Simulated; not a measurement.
**Al2O3 (R-3c):H_i (8-fold void), thermodynamic levels from a 80-atom cell**

Wanted: the transition levels of a hydrogen interstitial in Al2O3 (R-3c), from a cell of 80 host atoms with 1 H put in.

Main program and level: unnamed code; place-levels on PBEsol runs: charge-transition levels and formation energies with image-charge correction and potential alignment at the atomic sites.

The experiments to compare with:

“Multi-petahertz electron interference in Cr:Al2O3 solid-state material” (2018, pmc:5906618) quotes from earlier work for Al2O3, alpha (corundum) (high-purity reference sample): band gap (optical band gap of host from absorption) 8.7 eV [literature value quoted for a high-purity sample; optical absorption edge, temperature …].

### Step 1. Set-up

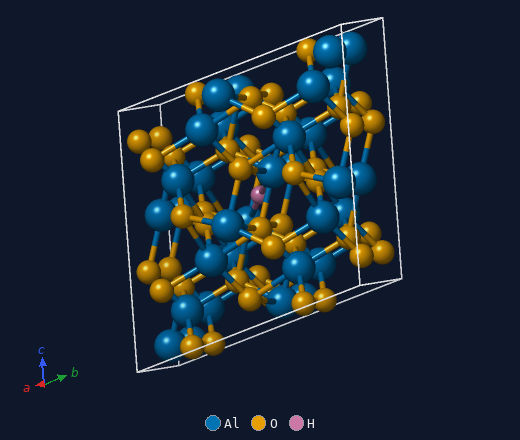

Start, viewed slightly off an axis; aluminium blue, oxygen orange, hydrogen pink. Bonds to atoms that aren't drawn are left out.

The cell holds 81 atoms: 32 Al, 48 O and 1 H. Its edges and angles: a = 10.280 Å, b = 10.280 Å, c = 10.280 Å, α = 55.3°, β = 55.3°, γ = 55.3°. It derives from Al2O3 (space group R-3c). Nearest the centre at fractional (0.495, 0.496, 0.009): H81 at 0.00 Å, Al63 at 1.93 Å, Al12 at 1.93 Å, O47 at 1.93 Å, O10 at 1.93 Å, O59 at 1.98 Å, O28 at 1.99 Å, O75 at 2.04 Å.

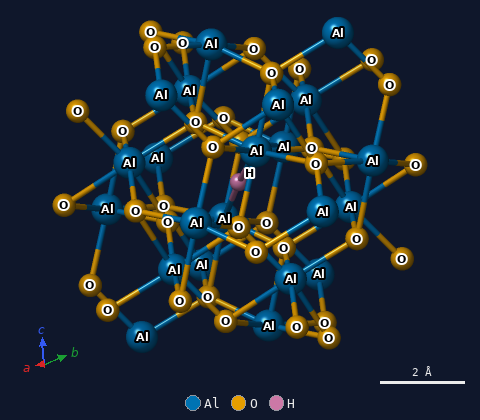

The atoms within 5 Å of the centre.

Known beforehand: the electronic dielectric constant, (3.30, 3.30, 3.26), and the static one, (9.72, 9.72, 11.81), computed on the host (DFPT, PBEsol).

The cell's shortest repeat is 9.5 Å.

### Step 2. The runs of each charge state

A transition level is the Fermi level at which two charge states cost the same, so each charge needs its own total energy, at its own relaxed structure.

Each atom starts 0.08 Å or so off its site in a random direction. Forces are taken at one point at (¼, ¼, ¼). The cell holds 1 electron more than the neutral one, with a uniform background that keeps it neutral on the whole.

One of the inputs; charge, spin and start change from state to state.

The input, qm1.relax/input.yaml:

```yaml
crystal:
  lattice:
    - [4.77386743, 2.75619364, 8.67653806]
    - [-4.77386743, 2.75619364, 8.67653806]
    - [0.0, -5.51238729, 8.67653806]
  atoms:
    - { symbol: Al, position: [0.32396044, 0.32396044, 0.32396044] }
    - { symbol: Al, position: [0.42603956, 0.42603956, 0.42603956] }
[... 3 atom lines left out ...]
    - { symbol: O, position: [0.47207012, 0.125, 0.27792988] }
[... 3 atom lines left out ...]
    - { symbol: O, position: [0.27792988, 0.47207012, 0.125] }
[... 1 atom line left out ...]
    - { symbol: Al, position: [0.42603956, 0.42603956, 0.92603956] }
[... 11 atom lines left out ...]
    - { symbol: Al, position: [0.17603956, 0.67603956, 0.17603956] }
    - { symbol: O, position: [0.22207012, 0.52792988, 0.375] }
[... 2 atom lines left out ...]
    - { symbol: O, position: [0.375, 0.72207012, 0.02792988] }
[... 2 atom lines left out ...]
    - { symbol: Al, position: [0.32396044, 0.82396044, 0.82396044] }
[... 4 atom lines left out ...]
    - { symbol: O, position: [0.47207012, 0.625, 0.77792988] }
[... 2 atom lines left out ...]
    - { symbol: O, position: [0.125, 0.77792988, 0.97207012] }
[... 4 atom lines left out ...]
    - { symbol: Al, position: [0.67603956, 0.17603956, 0.17603956] }
[... 2 atom lines left out ...]
    - { symbol: O, position: [0.52792988, 0.375, 0.22207012] }
    - { symbol: O, position: [0.875, 0.22207012, 0.02792988] }
[... 2 atom lines left out ...]
    - { symbol: Al, position: [0.82396044, 0.32396044, 0.82396044] }
[... 7 atom lines left out ...]
    - { symbol: O, position: [0.625, 0.27792988, 0.97207012] }
[... 3 atom lines left out ...]
    - { symbol: Al, position: [0.57396044, 0.57396044, 0.07396044] }
[... 10 atom lines left out ...]
    - { symbol: Al, position: [0.67603956, 0.67603956, 0.67603956] }
    - { symbol: O, position: [0.72207012, 0.52792988, 0.875] }
[... 1 atom line left out ...]
    - { symbol: O, position: [0.52792988, 0.875, 0.72207012] }
[... 3 atom lines left out ...]
    - { symbol: H, position: [0.494839, 0.495925, 0.009237] }
  host:
    repeats: [2, 2, 2]
    atoms:
      - { symbol: Al, position: [0.64792089, 0.64792089, 0.64792089] }
      - { symbol: Al, position: [0.85207911, 0.85207911, 0.85207911] }
      # ... 8 more atoms of the perfect host
total_charge: -1
basis:
  ecutwfc: 420
  xc_grid: 2
hamiltonian:
  xc: pbesol
kpoints:
  mp_grid: { grid: [1, 1, 1], shift: [0.25, 0.25, 0.25] }
scf:
  occupations: { method: fixed }
  max_iter: 60
output:
  forces: true
  charged_corrections:
    epsilon: [3.3, 3.3, 3.26]
    static_epsilon: [9.72, 9.72, 11.81]
    defect_position: [0.494839, 0.495925, 0.009237]
relax:
  f_tol: 0.01
  max_steps: 80
  random_displacement: { amplitude: 0.08, seed: 4057 }
checkpoint:
  write: "../qm1.relax.run"
  compress: false
  write_wavefunctions: true
  write_every: 100000
```

Launch:

```bash
$ dft run input.yaml --threads 2 --pin off --max-ram 3768MiB --backend cpu --events-out ev --progress --plain --runs-dir out
```

The run of this state that the levels use, under PBEsol:

The input, qm1.point/input.yaml:

```yaml
crystal:
  checkpoint: "../qm1.relax.run"
  host: checkpoint
total_charge: -1
basis:
  ecutwfc: 420
  xc_grid: 2
hamiltonian:
  xc: pbesol
kpoints:
  mp_grid: { grid: [1, 1, 1], shift: [0.25, 0.25, 0.25] }
scf:
  occupations: { method: fixed }
  max_iter: 60
output:
  forces: true
  eigenvalues: true
  charged_corrections:
    epsilon: [3.3, 3.3, 3.26]
    static_epsilon: [9.72, 9.72, 11.81]
    defect_position: [0.494839, 0.495925, 0.009237]
  eigenstates: { localisation: true }
  populations: true
  band_densities: [{ bands: [v1, v1] }, { bands: [c1, c1] }]
  write_density: true
  write_potential: true
  volumetric_format: npy
checkpoint:
  read: "../qm1.relax.run"
  write: "../qm1.point.run"
  compress: false
  write_wavefunctions: false
  write_every: 100000
```

Relaxations under PBEsol at one point at (¼, ¼, ¼); times on 2 threads of Arm Neoverse V2, shared host:

| charge | moment (μB) | occupations | outcome | steps | largest displacement against the far atoms (Å) | time |
| --- | --- | --- | --- | --- | --- | --- |
| −1 | 0 | fixed | converged | 6 | 0.25 | 83 s |
| 0 | 1 | fixed | converged | 6 | 0.08 | 2.5 min |
| +1 | 0 | fixed | converged | 12 | 0.94 | 2.4 min |

Single points under PBEsol at one point at (¼, ¼, ¼); times on 2 threads of Arm Neoverse V2, shared host:

| charge | moment (μB) | occupations | outcome | time |
| --- | --- | --- | --- | --- |
| −1 | 0 | fixed | converged | 17 s |
| 0 | 1 | fixed | converged | 43 s |
| +1 | 0 | fixed | converged | 16 s |

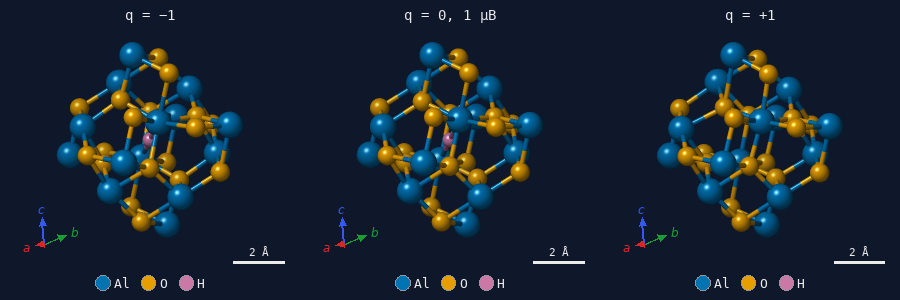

The structures near the centre after relaxation with PBEsol, by charge. H lies hidden behind other atoms in this view.

Distances (Å) from H81 to the nearest atoms after relaxation with PBEsol:

| charge | moment (μB) | 1. | 2. | 3. | 4. | 5. | 6. |
| --- | --- | --- | --- | --- | --- | --- | --- |
| −1 | 0 | Al 1.67 | Al 1.67 | O 2.13 | O 2.13 | O 2.13 | O 2.13 |
| 0 | 1 | Al 1.92 | Al 1.92 | O 2.04 | O 2.04 | O 2.04 | O 2.04 |
| +1 | 0 | O 1.02 | O 1.67 | Al 2.02 | Al 2.12 | O 2.17 | O 2.28 |

### Step 3. Placing the levels, PBEsol

A charged cell interacts with its images and the background, and its potential has another zero than the host's. place-levels removes the first by a point-charge model, screened by the static dielectric constant since the ions have relaxed around the charge, and the second by comparing potentials at atoms far from the defect.

The host is a run of the defect-free crystal in the same cutoffs, grids and k-points, so that basis and sampling errors cancel in part in the differences. The host is run in a cell of 10 atoms on a matching mesh. Its band edges are searched through the zone by a band path, so the gap is smaller than, or equal to, that on the mesh. Chemical potentials are energies per atom of H (H2 molecule), run with the same functional and cutoff.

The input, levels.point.yaml:

```yaml
host:
  run: host.point.run
states: [qm1.point.run, q0_M1.point.run, qp1.point.run]
geometry_from:
  qm1.point.run: qm1.relax.run
  q0_M1.point.run: q0_M1.relax.run
  qp1.point.run: qp1.relax.run
  host.point.run: host.relax.run
chemical_potentials:
  H:
    energy: -15.609288
    dataset: "<sha256 of the dataset>"
```

Launch:

```bash
$ dft place-levels levels.point.yaml -- --threads 2 --pin off --max-ram 3768MiB
```

Numbers of over 12 decimals in the logs are rounded to 6 here.

Log:

```text
[... repeated set-up lines and file paths are left out, and long positions are rounded to six places ...]
(+1/0) 4.791 eV above the valence edge, 1.237 eV under the conduction edge; not on the lower envelope
(0/-1) 3.732 eV above the valence edge, 2.296 eV under the conduction edge; not on the lower envelope
(+1/-1) 4.261 eV above the valence edge, 1.767 eV under the conduction edge: charges between them are lowest nowhere
formation energy of charge +1: -1.414 eV with the Fermi level at the valence edge
formation energy of charge 0: +3.377 eV with the Fermi level at the valence edge
formation energy of charge -1: +7.109 eV with the Fermi level at the valence edge
  edges by pbesol, gap 6.028 eV; the host is sampled to repeats of 9.55 Å
  the defect's cells are sampled to repeats of 9.55 Å, like sampling
  charge +1: -43855.0355 eV with its correction of +0.237 eV, at epsilon [9.72, 9.72, 11.81], aligned at sites: +0.0097 eV, mean over 28 atomic sites at or beyond 4.77 Å from the defect at [0.4948, 0.4959, 0.0092], with +0.000000 for the charge's moments and [...]
  charge 0: +0.000 eV for its dipole among its images, +0.000 omitted
  charge -1: -43831.4221 eV with its correction of +0.149 eV, at epsilon [9.72, 9.72, 11.81], aligned at sites: +0.0782 eV, mean over 28 atomic sites at or beyond 4.77 Å from the defect at [0.4948, 0.4959, 0.0092], with +0.000000 for the charge's moments and [...]
  of states[2] (qp1.point.run): how wide its charge is, is not read beside other atoms or cores, and a band state would take no correction. [...]
  of states[1] (q0_M1.point.run): stability_check_not_made
  of states[0] (qm1.point.run): how wide its charge is, is not read beside other atoms or cores, and a band state would take no correction. [...]
```

Run time: 0.17 s. Hardware: 2 threads of Arm Neoverse V2, shared host.

Levels between the charges placed, in eV above the valence top:

|  | gap (eV) | (+1/0) | (0/−1) |
| --- | --- | --- | --- |
| PBEsol | 6.03 | 4.79 | 3.73 |

Corrections by state:

| charge | moment (μB) | image terms and alignment (eV) | band filling (eV) | ε used | over the lowest of its charge, as the program ranks them, band filling apart (eV) |
| --- | --- | --- | --- | --- | --- |
| +1 | 0.0 | 0.237 | - | principal values (9.72, 9.72, 11.81) | 0.000 |
| 0 | 1.0 | 0.000 | - | - | 0.000 |
| −1 | 0.0 | 0.149 | - | principal values (9.72, 9.72, 11.81) | 0.000 |

From the program's caveats on the states, each cut to its opening words:

- charge +1, −1: how wide its charge is, is not read beside other atoms or cores, and a band state would take no correction
- charge +1: its displacements don't fall off away from the defect: farther atoms stand 0.019 Å off the host's places
- charge 0 (1 μB): flagged: stability check not made

The host's formation energy from the elements is -3.094 eV per atom; it sets how far the chemical potentials can move.

Limit set by the element alone; other compounds of these elements are not counted. Chemical potentials from the elements' reference states: Al 0.00 eV, O -5.16 eV, H 0.00 eV. Formation energies (Al-rich), with the Fermi level at the valence top and at the conduction bottom (gap 6.03 eV):

| charge | at valence top (eV) | at conduction bottom (eV) | correction included (eV) |
| --- | --- | --- | --- |
| +1 | -1.41 | 4.61 | 0.24 |
| 0 | 3.38 | 3.38 | 0.00 |
| −1 | 7.11 | 1.08 | 0.15 |

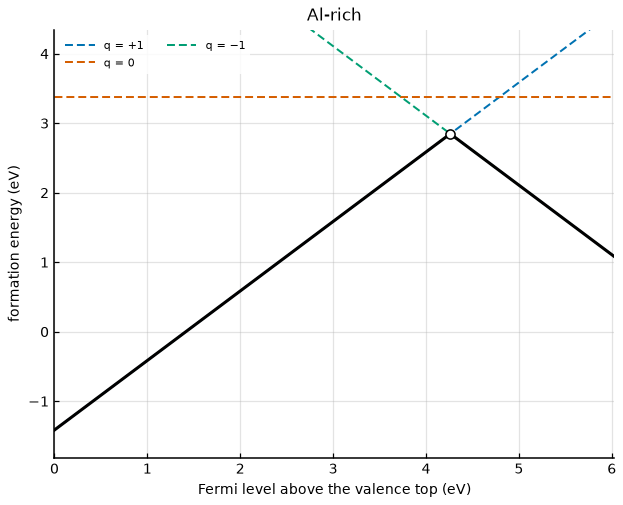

Formation energy against Fermi level; the thick line follows the lowest charge state and circles mark the transition levels.

Limit set by the element alone; other compounds of these elements are not counted. Chemical potentials from the elements' reference states: O 0.00 eV, Al -7.73 eV, H 0.00 eV. Formation energies (O-rich), with the Fermi level at the valence top and at the conduction bottom (gap 6.03 eV):

| charge | at valence top (eV) | at conduction bottom (eV) | correction included (eV) |
| --- | --- | --- | --- |
| +1 | -1.41 | 4.61 | 0.24 |
| 0 | 3.38 | 3.38 | 0.00 |
| −1 | 7.11 | 1.08 | 0.15 |

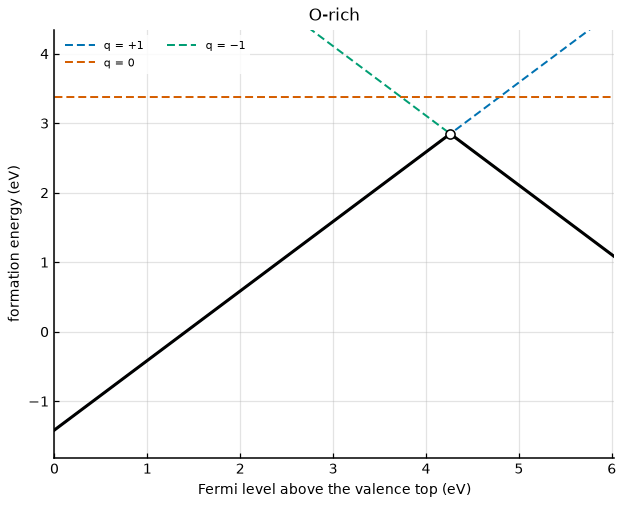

Formation energy against Fermi level; the thick line follows the lowest charge state and circles mark the transition levels.

The charge transition levels (eV, zero at the valence-band top of the host):

|  | conduction bottom | valence top |
| --- | --- | --- |
| H_i (8-fold void) | 6.03 | 0.00 |

|  | level | energy (eV) |
| --- | --- | --- |
| H_i (8-fold void) | (+1/−1) | 4.26 |

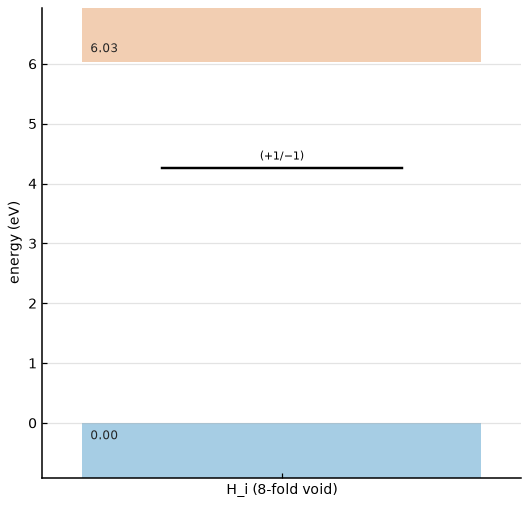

Charge transition levels. Shaded: valence and conduction bands.

### Step 4. A changed set-up

A choice is tested by changing it alone.

levels.try0.yaml is levels.point.yaml with these lines changed:

```diff
+epsilon: 500.0
+static_epsilon: 500.0
```

Launch:

```bash
$ dft place-levels levels.try0.yaml -- --threads 2 --pin off --max-ram 3768MiB
```

Log:

```text
[...]
formation energy of charge +1: -1.560 eV with the Fermi level at the valence edge
formation energy of charge 0: +3.377 eV with the Fermi level at the valence edge
formation energy of charge -1: +6.962 eV with the Fermi level at the valence edge
  edges by pbesol, gap 6.028 eV; the host is sampled to repeats of 9.55 Å
[... the lines on each state left out ...]
```

Wall time 0.17 s (2 threads of Arm Neoverse V2, shared host).

The change: a very large dielectric constant, which removes the point-charge term and changes the alignment.

Levels in eV above the valence top; the changed ones are not the defect's:

|  | gap (eV) | (+1/0) | (0/−1) |
| --- | --- | --- | --- |
| changed | 6.03 | 4.94 | 3.59 |
| as set up | 6.03 | 4.79 | 3.73 |

The largest shift is 0.15 eV.

### Step 5. Results

```yaml
gap_of_the_host: 6.03 eV (PBEsol)
level_plus_1_over_0: 4.79 eV above the valence top, not a change between lowest states
level_0_minus_1: 3.73 eV above the valence top, not a change between lowest states
level_plus_1_minus_1: 4.26 eV above the valence top
lowest_of_the_charges_placed_just_above_the_valence_top_0p02_ev: +1
lowest_of_the_charges_placed_just_below_the_conduction_bottom_0p02_ev: −1
lowest_formation_energy_at_mid_gap_of_the_charges_run_al_rich: 1.60 eV
lowest_formation_energy_at_mid_gap_of_the_charges_run_o_rich: 1.60 eV
```

What this shows: Of the charges placed (−1, 0 and +1), the lowest changes at 4.26 eV (+1/−1) above the valence top, in a gap of 6.03 eV. (+1/−1) passes over charge 0, which lies 0.53 eV above the two there; a lower structure or spin state of it, if missed, would change that. Charges above +1 and below −1 were not placed, so these runs say nothing of levels that involve them. States placed: +1 at 0 μB; 0 at 1 μB; −1 at 0 μB. Other spin states or structures, where not listed, weren't placed. At charge +1 the atom put in ends up to 0.9 Å from its starting place, so the name tells the start alone and the levels can join different sites. H is taken at its element; compounds, which aren't counted here, bound the chemical potentials and would shift these formation energies. Limits: one k-point off the zone centre stands for the whole zone; PBEsol makes the gap too small and tends to spread out bound carriers; where a gas molecule sets a chemical potential or the host's formation energy, its binding is uncorrected.

Comparison with the measured values:

| quantity | measured | PBEsol |
| --- | --- | --- |
| band gap (least gap of the host; the measured gap is an optical one, which needn't be the least gap) (eV) | 8.7 | 6.03 (-2.67 eV) |

Measured values from pmc:5906618 (2018).

How well it matches: The band gap is off by -2.67 eV: a clear miss. Local and semilocal functionals usually give gaps below the measured ones. An optical gap can lie under the band gap by the exciton's binding. Zero-point and thermal motion shift the measured gap.

[Logs are printed without paths, hosts, clocks, repeated set-up lines and the standing remarks that a program may print on its own settings, such as how far it seeks lower states.]

[Hosts, paths, dates, database ids (printed as entryN), source tags and the programs' standing remarks are cut or masked in the printed files.]

[Where a table of states has a column of steps, it counts the stored structures, which are thinned; the runs took as many ionic steps or more.]

[A defect's name tells the site on which it was built; relaxed atoms can leave that site.]

[For some hosts the program warned that the k-mesh of the response run may be too coarse for force constants and the static dielectric constant; such warnings are not shown here.]
